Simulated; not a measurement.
# Run report: ZnO, field-gradient calculation

ZnO (P6₃mc, 4 atoms in the cell), computed with DFT, PBE, plane-wave PAW, default files, scalar-relativistic, no spin polarisation.

The structure derives from an entry of the Crystallography Open Database. Figures and captions count atoms from 1; the log counts them from 0 in places.

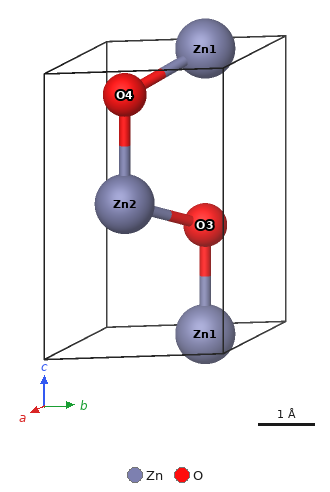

**Figure 1.** The input geometry (ball-and-stick view of the cell of the calculation, seen slightly off an axis; atoms are numbered from 1 in the order of the input).

### The input
```yaml
crystal:
  lattice:
    - [3.2494, 0.0, 0.0]
    - [-1.6247, 2.8140629471, 0.0]
    - [0.0, 0.0, 5.2038]
  atoms:
    - { symbol: Zn, position: [0.3333333333, 0.6666666667, 0.0] }
    - { symbol: Zn, position: [0.6666666667, 0.3333333333, 0.5] }
    - { symbol: O, position: [0.3333333333, 0.6666666667, 0.3821] }
    - { symbol: O, position: [0.6666666667, 0.3333333333, 0.8821] }
kpoints:
  mp_grid: { grid: [12, 12, 7] }
scf:
  occupations: { method: fermi_dirac, width: 0.01 }
hamiltonian:
  xc: pbe
  pseudopotentials: { kind: paw }
output:
  forces: true
  stress: true
  populations: true
  efg:
    quadrupole_moments_barn: { Zn: 0.122, O: -0.02558 }
    contact_densities: true
```

Machine: 1 thread of Arm Neoverse N1, 54 GiB of memory available, shared host.

Command:
```bash
dft run input.yaml --threads 1 --pin off --max-ram 3072MiB --backend cpu --events-out ev --progress --plain --runs-dir out
```

### Log
```
Engine: dft, aarch64-unknown-linux-gnu
Pseudopotentials: kind: paw
Pseudopotential: Zn, paw, valence charge 12, recommended cutoff 420 eV (normal), Zn.paw
Pseudopotential: O, paw, valence charge 6, recommended cutoff 420 eV (normal), O.paw
Functional definition: PBE
  parameter kappa = 0.804
  parameter beta = 0.06672455060314922
  exchange = pbe_x(kappa = kappa, mu = beta*pi^2/3)
  correlation = pbe_c(beta = beta)
Crystal: 4 atoms, lattice volume = 47.584 Å³
Basis set: ecut = 420 eV, 941 PW (Γ), exchange–correlation on 48×48×72 points (8 copies of the dense FFT grid, shifted against one another)
Bands: 22, of which v1, the nominal top of the filled ones, is band 18 counted from 1 (17 counted from 0)
Symmetry: 12 space group operations
Space group: P63mc (ITA 186), of the structure as read, at distance tolerance 3.6e-5 Å
k-points: 76 of 1008 (time reversal used)
Non-local potential: Zn, projectors of the file, l = 0: 2, l = 1: 2, l = 2: 3, l = 3: 1
Non-local potential: O, projectors of the file, l = 0: 2, l = 1: 2, l = 2: 1
PAW form: soft (Blöchl's): semilocal exchange-correlation on the pseudo side does not see the compensation charge
PAW one-centre angular grid: Zn, 590 points (default); XC on 64 Gauss nodes
PAW one-centre angular grid: O, 110 points (default); XC on 64 Gauss nodes
Initial density: superposition of atomic densities (neutral atoms: chi_scale 0, normalization atom), corrected by the library's trained network
Initial wavefunctions: pseudopotential atomic-orbital guess
Functional: x = pbe(κ = 0.804, μ = 0.2195149727645171), c = pbe(β = 0.06672455060314922)
SCF iter   1: F=—  HF=-7773.665156 eV  |F-HF|=—  |Δ(HF+E_count)|=         —  Δρ=6.71e-4  dr2=6.46e-5  ethr=1.77e-3  ⟨swp⟩=6.0  Hψ=7510  notcnv=0
preconditioner: auto → Resta (q_TF=auto, 2.604 Å⁻¹)  ε∞=7.5  [insulator: Δε(μ)=0.806 eV  Ē_g=12.697 eV  σ=0.010 eV  W_gap=1.00  n_scr=22 (ndim 8)  ℏωp=32.3 eV  f_vac=0.036  D(μ)=0.00/eV (n_scr^D=0)  ε∞_Penn≈7.5]
SCF iter   2: F=—  HF=-7773.666435 eV  |F-HF|=—  |Δ(HF+E_count)|=   1.28e-3  Δρ=4.13e-4  dr2=2.76e-5  ethr=1.79e-7  ⟨swp⟩=2.9  Hψ=4674  notcnv=0
SCF iter   3: F=—  HF=-7773.666508 eV  |F-HF|=—  |Δ(HF+E_count)|=   7.30e-5  Δρ=2.43e-4  dr2=1.24e-5  ethr=7.67e-8  ⟨swp⟩=2.0  Hψ=2894  notcnv=0
SCF iter   4: F=—  HF=-7773.666549 eV  |F-HF|=—  |Δ(HF+E_count)|=   4.16e-5  Δρ=9.32e-5  dr2=2.05e-6  ethr=3.45e-8  ⟨swp⟩=2.0  Hψ=2902  notcnv=0
SCF iter   5: F=—  HF=-7773.666555 eV  |F-HF|=—  |Δ(HF+E_count)|=   5.76e-6  Δρ=2.51e-5  dr2=1.93e-7  ethr=5.68e-9  ⟨swp⟩=2.0  Hψ=2910  notcnv=0
SCF iter   6: F=-7773.666556 eV  HF=-7773.666556 eV  |F-HF|=3.45e-8  |Δ(HF+E_count)|=   4.23e-7  Δρ=1.47e-5  dr2=8.25e-8  ethr=2.78e-10  ⟨swp⟩=5.3  Hψ=7520  notcnv=0
SCF 1 converged in 6 iterations: F = -7773.666556 eV  dr2 = 8.25e-8
  greatest PAW one-centre occupation: 0.987 electrons in one spin orbital (limit 2), on the Zn atom at site 0 (counted from 0), in its partial waves of l = 2
```

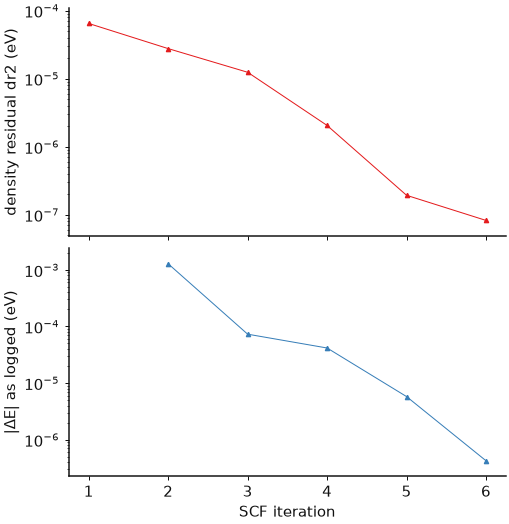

**Figure 2.** Convergence of the self-consistent field: density residual dr2 and size of the energy change against the SCF iteration. The residual falls at every step.

```
SCF converged after 6 iterations
Free energy (F): -7773.666556 eV
Harris-Foulkes:  -7773.666556 eV  (|F-HF|=3.45e-8)
Internal energy: -7773.666556 eV  (E = F + TS)
E sigma→0 (E₀):  -7773.666556 eV
Fermi energy:    7.636501 eV
--- Per-component energies (eV) ---
  E_band       = 65.757969
  E_kinetic    = 611.988958
  E_local      = -4002.939708  (includes V_loc(G=0)·N_el)
  E_nonlocal   = 1335.430205
  E_hartree    = 1645.366825
  E_xc         = -420.054840
  E_vxc        = -289.995028  (∫ρ·V_xc dr)
  E_paw        = -3980.534078  (= ΣΔE_a)
  E_vpaw       = -879.461549  (= ΣTr[D̂ρ^β])
  E_aug_tail   = 0.004231  (compensation charges beyond the density's cutoff)
  E_ewald      = -2962.928149
  E_smearing   = -0.000000  (= −TS)
  E_closure    = -0.000000  (closes the sum)
  Σ components = -7773.666556   (vs F -7773.666556, Δ=0.00e0)
--- Forces (eV/Å), atoms counted from 1 ---
  atom   1  Zn     0.00000000     0.00000000     0.03124100
  atom   2  Zn    -0.00000000    -0.00000000     0.03124100
  atom   3  O      0.00000000     0.00000000    -0.03126617
  atom   4  O     -0.00000000    -0.00000000    -0.03126617
  max |Σ_I F_I| component: 5.03e-5 eV/Å
--- Stress (GPa, compression-positive) ---
        4.840501      -0.000000      -0.000000
        0.000000       4.840501       0.000000
       -0.000000       0.000000       5.152604
  P = ⅓ Tr σ = 4.9445 GPa (49.445 kbar)
--- PAW observables at the nuclei: V_zz in 10²¹ V/m², potentials from the cell's mean, atoms counted from 1 ---
  atom   1  Zn V_zz =    +0.749943   η = 0.0000   by run symmetry: allowed   C_q = +2.2123 MHz
            electrostatic potential = -3944.986079 V   contact ρ = 166591.513579 e/Å³
  atom   2  Zn V_zz =    +0.749943   η = 0.0000   by run symmetry: allowed   C_q = +2.2123 MHz
            electrostatic potential = -3944.986079 V   contact ρ = 166591.513579 e/Å³
  atom   3  O  V_zz =    -0.329649   η = 0.0000   by run symmetry: allowed   C_q = +0.2039 MHz
            electrostatic potential = -623.844349 V   contact ρ = 2156.880844 e/Å³
  atom   4  O  V_zz =    -0.329649   η = 0.0000   by run symmetry: allowed   C_q = +0.2039 MHz
            electrostatic potential = -623.844349 V   contact ρ = 2156.880844 e/Å³
--- Band table (eV; the first three rows and the last of 76) ---
  k-point 0: bands = ["-10.8489", "-10.1171", "1.5154", "1.5154", "1.6019", "1.6353", "1.6995", "1.6995", "2.7015", "2.7015", "2.9134", "2.9134", "3.1996", "6.4452", "6.4452", "7.1354", "7.2305", "7.2305", "8.0349", "12.4417", "15.4844", "20.0976"]
  k-point 1: bands = ["-10.8146", "-10.1553", "1.5197", "1.5197", "1.5413", "1.5629", "1.6851", "1.6851", "2.7161", "2.7161", "2.9076", "2.9076", "3.4362", "6.4848", "6.4848", "6.6940", "7.1921", "7.1921", "8.5454", "12.2726", "15.6343", "20.0982"]
  k-point 2: bands = ["-10.7173", "-10.2612", "1.3968", "1.4678", "1.5349", "1.5349", "1.6485", "1.6485", "2.7548", "2.7548", "2.8882", "2.8882", "3.9855", "6.0270", "6.5959", "6.5959", "7.0858", "7.0858", "9.3874", "11.8010", "16.0841", "19.2345"]
  k-point 75: bands = ["-9.9865", "-9.9865", "1.5257", "1.5257", "1.6823", "1.8216", "2.2793", "2.2793", "2.6970", "2.7235", "3.2131", "3.2131", "3.5363", "3.5363", "4.3093", "4.7292", "5.9798", "5.9798", "15.2081", "15.2081", "15.2329", "15.3115"]
--- Löwdin populations: 4 sites ---
  site symbol       q [e]
     0     Zn     10.5734
     1     Zn     10.5734
     2      O      7.2544
     3      O      7.2544
  spilling = 0.009568 (of n_electrons = 36.000000)
```

### File populations.tsv
```
# site	symbol	l	j	q
# orbitals = lowdin
# n_electrons = 36.000000
# spilling = 0.009568
0	Zn	0_4S	-	0.597482
0	Zn	2_3D	-	9.975945
1	Zn	0_4S	-	0.597482
1	Zn	2_3D	-	9.975945
2	O	0_2S	-	1.871027
2	O	1_2P	-	5.383323
3	O	0_2S	-	1.871027
3	O	1_2P	-	5.383323
```

### Results in brief

```tsv
quantity	value
outcome	converged
space group (tolerance 0.01 Å)	P6₃mc (186)
electrons treated	36
free energy	−7773.6666 eV
Fermi energy	7.637 eV
gap on the k-point mesh	0.80 eV
pressure	4.94 GPa
field gradient V_zz (10²¹ V/m²)	Zn 0.75, Zn 0.75, O −0.33, O −0.33
largest force (length of the vector)	0.031 eV/Å
wall time	18 s
peak memory	0.4 GiB
```
